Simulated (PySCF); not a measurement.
# PBE0/cc-pVDZ run of C3H6 (propene)

Aim: the vertical singlet–triplet gap of C3H6 (propene) at PBE0/cc-pVDZ, from 2 runs. Input form: a Python script.

Program for the calculation: PySCF 2.14.0.

1 further run of the same task is left out (set aside as unsound or not needed). Runs told in other sessions of the task aren't counted.

**Experimental background.**

From NIST CCCBDB, for the gas: dipole moment 0.36 D.

The results are compared with them further down.

## (1) The structure to begin with

The species is C3H6 (9 atoms), meant as a singlet with charge 0. SMILES: `C=CC`. The coordinates come from a PBE0-D4/def2-TZVP relaxation.

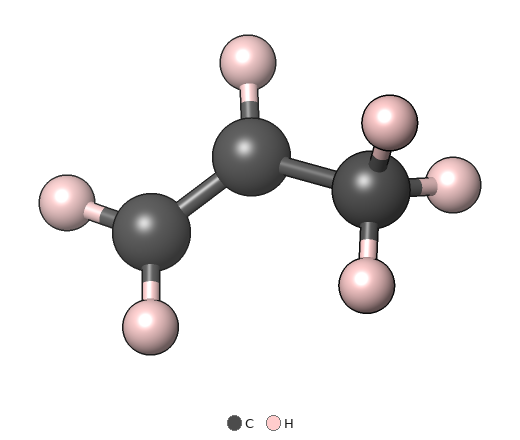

Viewed from a chosen angle; carbon dark grey, hydrogen pink.

## (2) A single-point energy at PBE0/cc-pVDZ

Input file geometry.xyz:

```xyz
9
C3H6
C     -1.129400     0.554100    -0.580200
C      0.157600     0.266300    -0.447400
C      0.744900    -0.543600     0.656400
H     -1.864800     0.202700     0.137400
H     -1.495500     1.149800    -1.408200
H      0.857000     0.641500    -1.192300
H      1.261600    -1.425300     0.264300
H      1.490400     0.033400     1.212800
H     -0.021900    -0.879100     1.357300
```

Input file run.py:

```python
from pyscf import gto, dft

mol = gto.Mole()
mol.atom = 'geometry.xyz'
mol.verbose = 3
mol.basis = 'cc-pvdz'
mol.charge = 0
mol.spin = 0
mol.max_memory = 1860
mol.build()

ks = dft.RKS(mol, xc='pbe0')
ks.conv_tol = 1e-10
ks.grids.level = 5
ks.kernel()
if not ks.converged:
    ks = ks.newton().run(ks.mo_coeff, ks.mo_occ)

e_final = ks.e_tot
print('E = %.10f Eh' % e_final)
```

On the command line:

```bash
$ OMP_NUM_THREADS=1 python run.py
```

What it wrote:

```text
converged SCF energy = -117.758311010794
E = -117.7583110108 Eh
```

Run time: 7.5 s. Hardware: 1 thread of Intel Xeon 6975P-C (Granite Rapids), shared host; peak memory 0.36 GiB.

## (3) The triplet at the same level

Input file calc.py:

```python
from pyscf import gto, dft

system = gto.M(
    atom='''
C     -2.134257     1.047097    -1.096419
C      0.297821     0.503234    -0.845463
C      1.407657    -1.027255     1.240416
H     -3.523961     0.383047     0.259648
H     -2.826085     2.172807    -2.661112
H      1.619495     1.212259    -2.253120
H      2.384078    -2.693427     0.499455
H      2.816448     0.063117     2.291860
H     -0.041385    -1.661258     2.564925
''',
    spin=2,
    basis='cc-pvdz',
    verbose=3,
    max_memory=1860,
    unit='bohr',
)

mf = dft.UKS(system)
mf.xc = 'pbe0'
mf.grids.level = 5
mf.conv_tol = 1e-10
mf.kernel()
if not mf.converged:
    mf = mf.newton().run(mf.mo_coeff, mf.mo_occ)

energy = mf.e_tot
print('E(%s) = %.9f' % ('PBE0', energy))
```

On the command line:

```bash
$ OMP_NUM_THREADS=1 python calc.py
```

What it wrote:

```text
WARN: HOMO -0.0633539581642042 >= LUMO -0.310784064732507

WARN: HOMO -0.0476407638660432 >= LUMO -0.0883697057875312

WARN: HOMO -0.101115728096376 >= LUMO -0.137581413783537

WARN: HOMO -0.103396720000109 >= LUMO -0.130450816551795

WARN: HOMO -0.104158435464905 >= LUMO -0.129859904683728

WARN: HOMO -0.103978550028948 >= LUMO -0.12948375461

WARN: HOMO -0.104186326547015 >= LUMO -0.129602996811724

WARN: HOMO -0.104158449038253 >= LUMO -0.129556063301571

WARN: HOMO -0.104162729342274 >= LUMO -0.129567932699961

WARN: HOMO -0.104160022732857 >= LUMO -0.129566932048691

WARN: HOMO -0.104160161592087 >= LUMO -0.129567196677709

WARN: HOMO -0.104159819226812 >= LUMO -0.129566761746363

converged SCF energy = -117.596506775886  <S^2> = 2.0079673  2S+1 = 3.0053068
E(PBE0) = -117.596506776
```

It took 13 s on 1 thread of Intel Xeon 6975P-C (Granite Rapids), shared host; peak memory 0.37 GiB.

## (4) Results

At PBE0/cc-pVDZ:

```
                                        quantity          value
                           singlet: total energy  -117.75831 Eh
                          singlet: dipole moment         0.42 D
                            singlet: HOMO energy       -7.24 eV
                            singlet: LUMO energy        0.78 eV
                          singlet: HOMO–LUMO gap        8.01 eV
                           triplet: total energy  -117.59651 Eh
                          triplet: dipole moment         0.30 D
     triplet: HOMO energy (highest over α and β)       -2.83 eV
                                   triplet: ⟨S²⟩          2.008
vertical energy of the triplet above the singlet       4.403 eV
```

In words: At this shape the triplet lies 4.40 eV (102 kcal/mol) above the singlet. At PBE0/cc-pVDZ: The measured dipole moment is 0.36 D (NIST CCCBDB); the computed value is 0.06 D (16 %) too high. Mulliken charges (triplet) run from -0.18 on C2 to +0.06 on H7.
